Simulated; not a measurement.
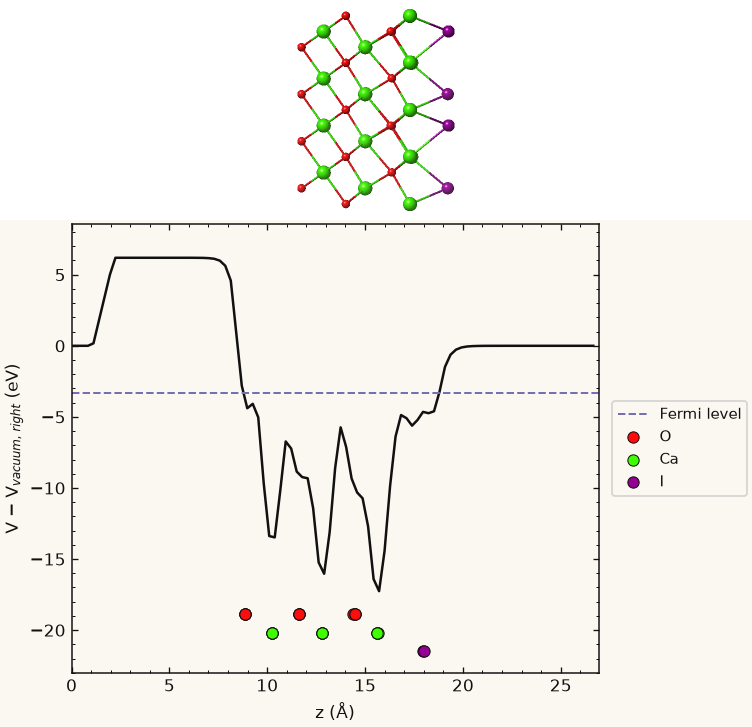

Plane-averaged electrostatic potential energy of an electron across the slab; circles at the bottom mark the heights of the atoms (positions after relaxation). The structure is drawn too.

The material is a (111) slab cut from CaO (Fm-3m), of composition Ca₆IO₆ (not the bulk's), ended by Ca above and O below, 26 atoms in the cell.

Method: DFT PBE+D3(BJ), scalar-relativistic, plane waves, PAW, no spin polarisation, 3×3×1 k mesh, 420 eV cutoff, Gaussian smearing of 0.05 eV.

**What is the work function?**

The work function is 3.33 eV at the right face and 9.52 eV at the left.

**Do the two faces differ, and what does that say about the slab's dipole?**

The vacuum level is 6.19 eV higher at the left than at the right, so the slab carries a dipole along its normal; the ramp in the vacuum, at or near the edge of the plot, is the dipole correction that keeps each side flat.

**How thick are slab and vacuum?**

The outermost atoms are 9.2 Å apart, which leaves 17.8 Å of vacuum in a cell 26.9 Å high.

The PBE+D3(BJ) relaxation behind this (26 atoms in its input) took 18 min on 4 threads of Arm Neoverse V1, with a peak memory of 3 GiB. Command: `dft run input.yaml --threads 4 --pin off --max-ram 10240MiB --backend cpu --events-out ev --progress --plain --runs-dir out`. The host was shared with other jobs. The program was a development build.
